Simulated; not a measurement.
# Ba: a listed cell, distorted in several ways

Aim: see how energy, forces, stress and gap of Ba answer to random distortions, further strains and shifts, swapped elements. Nothing is relaxed unless a step says so.

Computed with an electronic-structure code (DFT PBE, scalar-relativistic, plane waves, PAW, unless a step's input says otherwise).

2 further runs of the same task are left out: 2 set aside as unsound or not needed.

## (1) The system as given

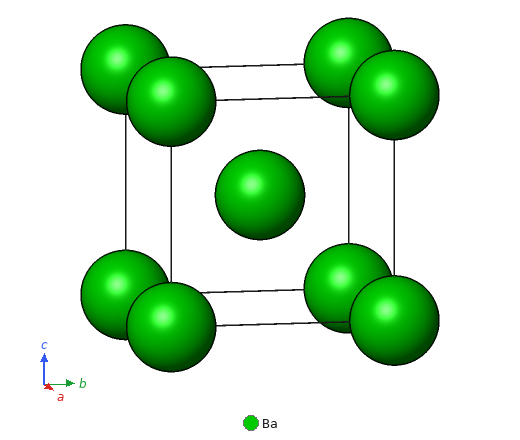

The starting structure, seen slightly off an axis (barium green). Atoms on the faces are drawn again on the opposite ones. The cell drawn here is the conventional one.

As a file:

```cif
data_structure
_symmetry_space_group_name_H-M 'Im-3m'
_symmetry_Int_Tables_number 229
_cell_length_a 5.0000
_cell_length_b 5.0000
_cell_length_c 5.0000
_cell_angle_alpha 90.000
_cell_angle_beta 90.000
_cell_angle_gamma 90.000
_cell_volume 125.00
loop_
_atom_site_label
_atom_site_type_symbol
_atom_site_symmetry_multiplicity
_atom_site_Wyckoff_symbol
_atom_site_fract_x
_atom_site_fract_y
_atom_site_fract_z
_atom_site_occupancy
Ba1 Ba 2 a 0.00000 0.00000 0.00000 1
```

The structure comes from the Crystallography Open Database.

## (2) A distortion that keeps the symmetry

The change: strain xx, yy, zz, yz, xz, xy = -1.3, -1.3, -1.3, +0.0, +0.0, +0.0 %.

Contents of input.yaml:

```yaml
crystal:
  lattice:
    - [-2.467175, 2.467175, 2.467175]
    - [2.467175, -2.467175, 2.467175]
    - [2.467175, 2.467175, -2.467175]
  atoms:
    - { symbol: Ba, position: [0.0, 0.0, 0.0] }
basis:
  ecutwfc: 420
kpoints:
  mp_grid: { grid: [12, 12, 12] }
hamiltonian:
  xc: pbe
scf:
  occupations: { method: gaussian, width: 0.1 }
output:
  forces: true
  stress: true
  eigenvalues: true
  populations: true
```

Started as:

```sh
dft run input.yaml --threads 1 --pin off --max-ram 1331MiB --backend cpu --events-out ev --progress --plain --runs-dir out
```

What it wrote, shortened:

```text
Warning: RAYON_NUM_THREADS=1 ignored (pool sized by the plan → 1); use --threads N
[...]
Pseudopotentials: kind: paw
Pseudopotential: Ba, paw, valence charge 10, recommended cutoff 420 eV (normal), Ba.paw
Functional definition: PBE
[...]
Crystal: 1 atoms, lattice volume = 60.070 Å³
Basis set: ecut = 420 eV, 1157 PW (Γ), exchange–correlation on 60×60×60 points (8 copies of the dense FFT grid, shifted against one another)
Bands: 9, of which v1, the nominal top of the filled ones, is band 5 counted from 1 (4 counted from 0)
Symmetry: 48 space group operations
Space group: Im-3m (ITA 229), of the structure as read, at distance tolerance 3.9e-5 Å
k-points: 72 of 1728
[...]
SCF iter   1: F=—  HF=-5949.538452 eV  |F-HF|=—  |Δ(HF+E_count)|=         —  Δρ=1.09e-3  dr2=1.05e-3  ethr=1.77e-3  ⟨swp⟩=7.6  Hψ=6387  notcnv=0
[...]
SCF iter   6: F=-5949.538570 eV  HF=-5949.538570 eV  |F-HF|=7.12e-10  |Δ(HF+E_count)|=   9.07e-9  Δρ=2.07e-6  dr2=3.41e-9  ethr=9.45e-10  ⟨swp⟩=3.0  Hψ=2703  notcnv=0
[...]
SCF converged after 6 iterations
Free energy (F): -5949.538570 eV
[...]
E sigma→0 (E₀):  -5949.535327 eV
Entropy (-TS):   -0.006487 eV (-6.487 meV/atom)
Fermi energy:    6.195069 eV
[...]
--- Forces (eV/Å), atoms counted from 1 ---
  atom   1  Ba     0.00000000     0.00000000    -0.00000000
[...]
--- Stress (GPa, compression-positive) ---
        0.469954      -0.000000      -0.000000
        0.000000       0.469954       0.000000
       -0.000000      -0.000000       0.469954
  P = ⅓ Tr σ = 0.4700 GPa (4.700 kbar)
--- Band table (eV; the first three rows and the last of 72) ---
  k-point 0: bands = ["-22.5884", "-7.5108", "-7.5108", "-7.5108", "3.4380", "8.0915", "8.0915", "8.0915", "9.5553"]
[...]
--- Löwdin populations: 1 site ---
  site symbol       q [e]
     0     Ba      9.3833
  spilling = 0.061670 (of n_electrons = 10.000000)
```

Wall time 3.5 s (1 thread of an Arm CPU, shared host); peak memory 0.32 GiB.

By site:

```tsv
atom	Löwdin electrons
Ba1	9.38
```

The Löwdin counts miss 0.62 of the 10 electrons, which the atomic orbitals do not span, so they are no charges.

## (3) Substitution of an element, cell strained: Ba → Sr, first probe

What differs from the listed cell: Sr takes all sites of Ba, and lengths are scaled by 0.944 as a first guess of the size; strain xx, yy, zz, yz, xz, xy = -2.1, -2.1, -2.1, +0.0, +0.0, +0.0 %.

Contents of input.yaml:

```yaml
crystal:
  lattice:
    - [-2.3110369767, 2.3110369767, 2.3110369767]
    - [2.3110369767, -2.3110369767, 2.3110369767]
    - [2.3110369767, 2.3110369767, -2.3110369767]
  atoms:
    - { symbol: Sr, position: [0.0, 0.0, 0.0] }
basis:
  ecutwfc: 420
kpoints:
  mp_grid: { grid: [6, 6, 6] }
hamiltonian:
  xc: pbe
scf:
  occupations: { method: gaussian, width: 0.1 }
output:
  forces: true
  stress: true
  eigenvalues: true
```

Started as:

```sh
dft run input.yaml --threads 1 --pin off --max-ram 1331MiB --backend cpu --events-out ev --progress --plain --runs-dir out
```

What it wrote, shortened:

```text
Warning: RAYON_NUM_THREADS=1 ignored (pool sized by the plan → 1); use --threads N
[...]
[... 1 set-up line as earlier in the session ...]
Pseudopotential: Sr, paw, valence charge 10, recommended cutoff 420 eV (normal), Sr.paw
[... 1 set-up line as earlier in the session ...]
[...]
Crystal: 1 atoms, lattice volume = 49.372 Å³
Basis set: ecut = 420 eV, 959 PW (Γ), exchange–correlation on 54×54×54 points (8 copies of the dense FFT grid, shifted against one another)
Bands: 9, of which v1, the nominal top of the filled ones, is band 5 counted from 1 (4 counted from 0)
[... 1 set-up line as earlier in the session ...]
Space group: Im-3m (ITA 229), of the structure as read, at distance tolerance 3.7e-5 Å
k-points: 16 of 216
[...]
SCF iter   1: F=—  HF=-3544.201394 eV  |F-HF|=—  |Δ(HF+E_count)|=         —  Δρ=1.33e-3  dr2=7.25e-4  ethr=1.77e-3  ⟨swp⟩=6.6  Hψ=1242  notcnv=0
[...]
SCF iter   6: F=-3544.202069 eV  HF=-3544.202069 eV  |F-HF|=9.09e-11  |Δ(HF+E_count)|=   2.38e-9  Δρ=1.19e-6  dr2=2.71e-10  ethr=8.61e-11  ⟨swp⟩=3.2  Hψ=717  notcnv=0
[...]
SCF converged after 6 iterations
Free energy (F): -3544.202069 eV
[...]
E sigma→0 (E₀):  -3544.199497 eV
Entropy (-TS):   -0.005143 eV (-5.143 meV/atom)
Fermi energy:    5.811645 eV
[...]
--- Forces (eV/Å), atoms counted from 1 ---
  atom   1  Sr     0.00000000    -0.00000000     0.00000000
[...]
--- Stress (GPa, compression-positive) ---
        1.083346      -0.000000      -0.000000
       -0.000000       1.083346       0.000000
       -0.000000      -0.000000       1.083346
  P = ⅓ Tr σ = 1.0833 GPa (10.833 kbar)
--- Band table (eV; the first three rows and the last of 16) ---
  k-point 0: bands = ["-30.5228", "-12.3855", "-12.3855", "-12.3855", "2.0553", "8.3713", "8.3713", "8.3713", "9.8177"]
[...]
```

Run time: 0.75 s. Hardware: 1 thread of an Arm CPU, shared host; peak memory 0.25 GiB.

## (4) One element swapped, cell strained: Ba → Sr

input.yaml, as its differences from that of step 3:

```diff
@@ -10,3 +10,3 @@
 kpoints:
-  mp_grid: { grid: [6, 6, 6] }
+  mp_grid: { grid: [14, 14, 14] }
 hamiltonian:
@@ -19 +19,2 @@
   eigenvalues: true
+  populations: true
```

Started as:

```sh
dft run input.yaml --threads 1 --pin off --max-ram 1331MiB --backend cpu --events-out ev --progress --plain --runs-dir out
```

What it wrote, shortened:

```text
Warning: RAYON_NUM_THREADS=1 ignored (pool sized by the plan → 1); use --threads N
[...]
[... 3 set-up lines as earlier in the session ...]
[...]
Crystal: 1 atoms, lattice volume = 49.372 Å³
Basis set: ecut = 420 eV, 959 PW (Γ), exchange–correlation on 54×54×54 points (8 copies of the dense FFT grid, shifted against one another)
Bands: 9, of which v1, the nominal top of the filled ones, is band 5 counted from 1 (4 counted from 0)
[... 2 set-up lines as earlier in the session ...]
k-points: 104 of 2744
[...]
SCF iter   1: F=—  HF=-3544.200986 eV  |F-HF|=—  |Δ(HF+E_count)|=         —  Δρ=1.05e-3  dr2=4.42e-4  ethr=1.77e-3  ⟨swp⟩=6.6  Hψ=8186  notcnv=0
[...]
SCF iter   6: F=-3544.201632 eV  HF=-3544.201632 eV  |F-HF|=9.15e-10  |Δ(HF+E_count)|=   2.82e-8  Δρ=1.67e-6  dr2=1.35e-9  ethr=4.01e-10  ⟨swp⟩=4.0  Hψ=5286  notcnv=0
[...]
SCF converged after 6 iterations
Free energy (F): -3544.201632 eV
[...]
E sigma→0 (E₀):  -3544.198793 eV
Entropy (-TS):   -0.005677 eV (-5.677 meV/atom)
Fermi energy:    5.821427 eV
[...]
--- Forces (eV/Å), atoms counted from 1 ---
  atom   1  Sr     0.00000000    -0.00000000    -0.00000000
[...]
--- Stress (GPa, compression-positive) ---
        1.214539       0.000000       0.000000
       -0.000000       1.214539       0.000000
        0.000000       0.000000       1.214539
  P = ⅓ Tr σ = 1.2145 GPa (12.145 kbar)
--- Band table (eV; the first three rows and the last of 104) ---
  k-point 0: bands = ["-30.5225", "-12.3851", "-12.3851", "-12.3851", "2.0539", "8.3683", "8.3683", "8.3683", "9.8206"]
[...]
--- Löwdin populations: 1 site ---
  site symbol       q [e]
     0     Sr      9.5410
  spilling = 0.045902 (of n_electrons = 10.000000)
```

Run time: 4 s. Hardware: 1 thread of an Arm CPU, shared host; peak memory 0.31 GiB.

Per atom:

```tsv
atom	Löwdin electrons
Sr1	9.54
```

The Löwdin counts miss 0.46 of the 10 electrons, which the atomic orbitals do not span, so they are no charges.

## (5) Changed: xc_grid 1, scf.algorithm density_mixing

input.yaml, as its differences from that of step 4:

```diff
@@ -9,2 +9,3 @@
   ecutwfc: 420
+  xc_grid: 1
 kpoints:
@@ -15,6 +16,6 @@
   occupations: { method: gaussian, width: 0.1 }
+  algorithm: density_mixing
 output:
   forces: true
+  eigenvalues: true
   stress: true
-  eigenvalues: true
-  populations: true
```

Started as:

```sh
dft run input.yaml --threads 1 --pin off --max-ram 1331MiB --backend cpu --events-out ev --progress --plain --runs-dir out
```

What it wrote, shortened:

```text
Warning: RAYON_NUM_THREADS=1 ignored (pool sized by the plan → 1); use --threads N
[...]
[... 3 set-up lines as earlier in the session ...]
[...]
Crystal: 1 atoms, lattice volume = 49.372 Å³
Basis set: ecut = 420 eV, 959 PW (Γ)
Bands: 9, of which v1, the nominal top of the filled ones, is band 5 counted from 1 (4 counted from 0)
[... 2 set-up lines as earlier in the session ...]
k-points: 104 of 2744
[...]
SCF iter   1: F=—  HF=-3544.200986 eV  |F-HF|=—  |Δ(HF+E_count)|=         —  Δρ=1.05e-3  dr2=4.42e-4  ethr=1.77e-3  ⟨swp⟩=6.6  Hψ=8186  notcnv=0
[...]
SCF iter   6: F=-3544.201633 eV  HF=-3544.201633 eV  |F-HF|=9.16e-10  |Δ(HF+E_count)|=   2.83e-8  Δρ=1.67e-6  dr2=1.35e-9  ethr=4.01e-10  ⟨swp⟩=4.0  Hψ=5269  notcnv=0
[...]
SCF converged after 6 iterations
Free energy (F): -3544.201633 eV
[...]
E sigma→0 (E₀):  -3544.198794 eV
Entropy (-TS):   -0.005677 eV (-5.677 meV/atom)
Fermi energy:    5.821432 eV
[...]
--- Forces (eV/Å), atoms counted from 1 ---
  atom   1  Sr     0.00000000    -0.00000000     0.00000000
[...]
--- Stress (GPa, compression-positive) ---
        1.214557       0.000000       0.000000
        0.000000       1.214557      -0.000000
        0.000000      -0.000000       1.214557
  P = ⅓ Tr σ = 1.2146 GPa (12.146 kbar)
--- Band table (eV; the first three rows and the last of 104) ---
  k-point 0: bands = ["-30.5225", "-12.3851", "-12.3851", "-12.3851", "2.0540", "8.3683", "8.3683", "8.3683", "9.8206"]
[...]
```

Wall time 3 s (1 thread of an Arm CPU, shared host); peak memory 0.3 GiB.

```tsv
run	ending	energy change	pressure (GPa)	gap (eV)	force (eV/Å)	cycles	time
step 4	converged	0	1.2	0.00	0.00	6	4 s
variant	converged	0.0 meV/atom	1.2	0.00	0.00	6	3 s
```

Changing the numerical grids and solver hardly moves the energy: 0.0 meV/atom.

## (6) Random moves and strain, cell strained

Against the listed cell: strain xx, yy, zz, yz, xz, xy = +4.6, +6.5, +1.1, -1.9, +0.8, -0.1 %.

Contents of input.yaml:

```yaml
crystal:
  lattice:
    - [-2.59805, 2.6187, 2.460825]
    - [2.63775, -2.7115, 2.593325]
    - [2.5942, 2.70765, -2.553625]
  atoms:
    - { symbol: Ba, position: [0.0, 0.0, 0.0] }
basis:
  ecutwfc: 420
kpoints:
  mp_grid: { grid: [10, 10, 10] }
hamiltonian:
  xc: pbe
scf:
  occupations: { method: gaussian, width: 0.1 }
output:
  forces: true
  stress: true
  eigenvalues: true
```

Started as:

```sh
dft run input.yaml --threads 1 --pin off --max-ram 1331MiB --backend cpu --events-out ev --progress --plain --runs-dir out
```

What it wrote, shortened:

```text
Warning: RAYON_NUM_THREADS=1 ignored (pool sized by the plan → 1); use --threads N
[...]
[... 3 set-up lines as earlier in the session ...]
[...]
Crystal: 1 atoms, lattice volume = 70.396 Å³
Basis set: ecut = 420 eV, 1391 PW (Γ), exchange–correlation on 60×64×64 points (8 copies of the dense FFT grid, shifted against one another)
Bands: 9, of which v1, the nominal top of the filled ones, is band 5 counted from 1 (4 counted from 0)
Symmetry: 2 space group operations
Space group: P-1 (ITA 2), of the structure as read, at distance tolerance 4.1e-5 Å
k-points: 504 of 1000
[...]
SCF iter   1: F=—  HF=-5949.519392 eV  |F-HF|=—  |Δ(HF+E_count)|=         —  Δρ=8.15e-4  dr2=6.25e-4  ethr=1.77e-3  ⟨swp⟩=7.8  Hψ=45204  notcnv=0
[...]
SCF iter   6: F=-5949.519512 eV  HF=-5949.519512 eV  |F-HF|=4.87e-10  |Δ(HF+E_count)|=   1.41e-8  Δρ=1.31e-6  dr2=1.88e-9  ethr=2.12e-10  ⟨swp⟩=3.1  Hψ=16924  notcnv=0
[...]
SCF converged after 6 iterations
Free energy (F): -5949.519512 eV
[...]
E sigma→0 (E₀):  -5949.516082 eV
Entropy (-TS):   -0.006859 eV (-6.859 meV/atom)
Fermi energy:    5.037402 eV
[...]
--- Forces (eV/Å), atoms counted from 1 ---
  atom   1  Ba     0.00000000     0.00000000     0.00000000
[...]
--- Stress (GPa, compression-positive) ---
       -0.806084       0.001460      -0.122092
        0.001460      -0.858311       0.298535
       -0.122092       0.298535      -0.668609
  P = ⅓ Tr σ = -0.7777 GPa (-7.777 kbar)
--- Band table (eV; the first three rows and the last of 504) ---
  k-point 0: bands = ["-24.0265", "-9.0365", "-9.0274", "-9.0172", "2.3691", "6.5498", "6.7793", "6.9280", "7.8420"]
[...]
```

Wall time 23 s (1 thread of an Arm CPU, shared host); peak memory 0.58 GiB.

## (7) Changing settings: occupations.method tetrahedron, width left out

input.yaml, as its differences from that of step 6:

```diff
@@ -14,6 +14,6 @@
 scf:
-  occupations: { method: gaussian, width: 0.1 }
+  occupations: { method: tetrahedron }
 output:
   forces: true
+  eigenvalues: true
   stress: true
-  eigenvalues: true
```

Started as:

```sh
dft run input.yaml --threads 1 --pin off --max-ram 1331MiB --backend cpu --events-out ev --progress --plain --runs-dir out
```

What it wrote, shortened:

```text
Warning: output.forces, output.stress, relax.cell or npt_langevin: where a Kohn–Sham band that disperses or a degenerate level is filled in part under the method tetrahedron, the forces or the stress that this run publishes need not agree with its energy (scf.occupations.method in the [...]
Warning: RAYON_NUM_THREADS=1 ignored (pool sized by the plan → 1); use --threads N
[...]
[... 3 set-up lines as earlier in the session ...]
[...]
Crystal: 1 atoms, lattice volume = 70.396 Å³
Basis set: ecut = 420 eV, 1391 PW (Γ), exchange–correlation on 60×64×64 points (8 copies of the dense FFT grid, shifted against one another)
Bands: 9, of which v1, the nominal top of the filled ones, is band 5 counted from 1 (4 counted from 0)
[... 2 set-up lines as earlier in the session ...]
k-points: 504 of 1000
[...]
SCF iter   1: F=—  HF=-5949.515921 eV  |F-HF|=—  |Δ(HF+E_count)|=         —  Δρ=9.08e-4  dr2=7.72e-4  ethr=1.77e-3  ⟨swp⟩=9.0  Hψ=49167  notcnv=0
[...]
SCF iter   5: F=-5949.516146 eV  HF=-5949.516146 eV  |F-HF|=1.73e-8  |Δ(HF+E_count)|=   2.65e-6  Δρ=4.46e-6  dr2=1.66e-8  ethr=1.00e-9  ⟨swp⟩=5.0  Hψ=16819  notcnv=0
[...]
SCF converged after 5 iterations
Stability not checked: this state was not tested for a lower state beside it, because cold or Methfessel-Paxton smearing, or corrected tetrahedra, fill the levels in a way that the test cannot read (fill_not_monotonic; see scf.lower_state_search)
Free energy (F): -5949.516146 eV
[...]
E sigma→0 (E₀):  -5949.516146 eV
Entropy (-TS):   0.000000 eV (0.000 meV/atom)
Fermi energy:    5.009451 eV
[...]
--- Forces (eV/Å), atoms counted from 1 ---
  atom   1  Ba     0.00000000     0.00000000     0.00000000
[...]
--- Stress (GPa, compression-positive) ---
       -0.774398       0.002300      -0.122153
        0.002300      -0.812410       0.297634
       -0.122153       0.297634      -0.654002
  P = ⅓ Tr σ = -0.7469 GPa (-7.469 kbar)
--- Band table (eV; the first three rows and the last of 504) ---
  k-point 0: bands = ["-24.0274", "-9.0379", "-9.0277", "-9.0179", "2.3684", "6.5490", "6.7775", "6.9258", "7.8414"]
[...]
```

Run time: 23 s. Hardware: 1 thread of an Arm CPU, shared host; peak memory 0.58 GiB.

```tsv
run	ending	energy change	pressure (GPa)	gap (eV)	force (eV/Å)	cycles	time
step 6	converged	0	-0.8	0.00	0.00	6	23 s
variant	converged	-0.1 meV/atom (σ→0)	-0.7	0.00	0.00	5	23 s
```

Changing the smearing hardly moves the energy: -0.1 meV/atom. Cost: 5 SCF cycles against 6.

## (8) One element swapped, cell strained: Ba → Mg, first probe

What differs from the listed cell: Mg takes all sites of Ba, and lengths are scaled by 0.793 as a first guess of the size; strain xx, yy, zz, yz, xz, xy = +0.7, +0.7, +0.7, +0.0, +0.0, +0.0 %.

Contents of input.yaml:

```yaml
crystal:
  lattice:
    - [-1.9973689302, 1.9973689302, 1.9973689302]
    - [1.9973689302, -1.9973689302, 1.9973689302]
    - [1.9973689302, 1.9973689302, -1.9973689302]
  atoms:
    - { symbol: Mg, position: [0.0, 0.0, 0.0] }
basis:
  ecutwfc: 420
kpoints:
  mp_grid: { grid: [6, 6, 6] }
hamiltonian:
  xc: pbe
scf:
  occupations: { method: gaussian, width: 0.1 }
output:
  forces: true
  stress: true
  eigenvalues: true
```

Started as:

```sh
dft run input.yaml --threads 1 --pin off --max-ram 1331MiB --backend cpu --events-out ev --progress --plain --runs-dir out
```

What it wrote, shortened:

```text
Warning: RAYON_NUM_THREADS=1 ignored (pool sized by the plan → 1); use --threads N
[...]
[... 1 set-up line as earlier in the session ...]
Pseudopotential: Mg, paw, valence charge 10, recommended cutoff 420 eV (normal), Mg.paw
[... 1 set-up line as earlier in the session ...]
[...]
Crystal: 1 atoms, lattice volume = 31.874 Å³
Basis set: ecut = 420 eV, 627 PW (Γ), exchange–correlation on 48×48×48 points (8 copies of the dense FFT grid, shifted against one another)
Bands: 9, of which v1, the nominal top of the filled ones, is band 5 counted from 1 (4 counted from 0)
[... 1 set-up line as earlier in the session ...]
Space group: Im-3m (ITA 229), of the structure as read, at distance tolerance 3.2e-5 Å
k-points: 16 of 216
[...]
SCF iter   1: F=—  HF=-1923.565151 eV  |F-HF|=—  |Δ(HF+E_count)|=         —  Δρ=6.50e-4  dr2=1.15e-4  ethr=1.77e-3  ⟨swp⟩=5.5  Hψ=1007  notcnv=0
[...]
SCF iter   6: F=-1923.565145 eV  HF=-1923.565145 eV  |F-HF|=1.21e-11  |Δ(HF+E_count)|=   7.92e-9  Δρ=5.40e-7  dr2=1.20e-10  ethr=7.77e-11  ⟨swp⟩=1.9  Hψ=463  notcnv=0
[...]
SCF converged after 6 iterations
Free energy (F): -1923.565145 eV
[...]
E sigma→0 (E₀):  -1923.562526 eV
Entropy (-TS):   -0.005240 eV (-5.240 meV/atom)
Fermi energy:    3.355959 eV
[...]
--- Forces (eV/Å), atoms counted from 1 ---
  atom   1  Mg     0.00000000     0.00000000    -0.00000000
[...]
--- Stress (GPa, compression-positive) ---
       -5.839585       0.000000      -0.000000
        0.000000      -5.839585      -0.000000
        0.000000      -0.000000      -5.839585
  P = ⅓ Tr σ = -5.8396 GPa (-58.396 kbar)
--- Band table (eV; the first three rows and the last of 16) ---
  k-point 0: bands = ["-73.1968", "-39.9478", "-39.9478", "-39.9478", "-2.3256", "14.2876", "14.2876", "14.2876", "14.6048"]
[...]
```

Run time: 0.64 s. Hardware: 1 thread of an Arm CPU, shared host; peak memory 0.24 GiB.

[end of part 1 of 2]
